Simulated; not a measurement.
# Vibrational modes of TaS₂

TaS₂ in the hexagonal space group P6₃/mmc; a = 3.256 Å and c = 11.271 Å. Drawn are two of the zone-centre modes. The arrows give direction and relative size of each atom's displacement. Modes computed with PBEsol+D3(BJ), with spin–orbit coupling by linear response (a plane-wave cutoff of 420 eV and 15 × 15 × 4 k-points), at the computed lattice constants.

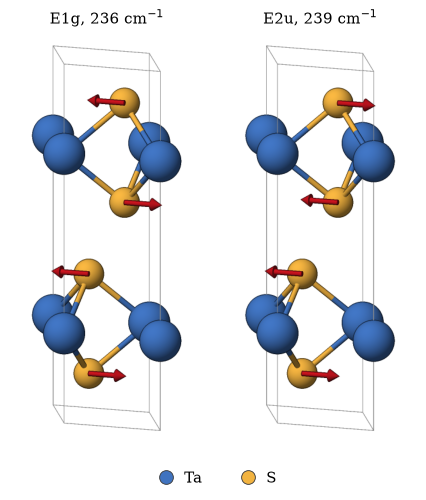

- The E1g mode at 236 cm⁻¹ is twofold, so the motion can also point elsewhere; in it only S atoms move.
- The E2u mode at 239 cm⁻¹ is twofold, so the motion can also point elsewhere; in it only S atoms move.

Below a transition temperature real TaS₂ is distorted by a charge-density wave; this is the undistorted cell.

Cost of the run (DFPT phonons, PBEsol+D3(BJ), spin-orbit, TaS2, 6 atoms, k-mesh 15×15×4, cutoff 420 eV): 8.5 min of wall time on 4 threads of Arm Neoverse V2, shared host.
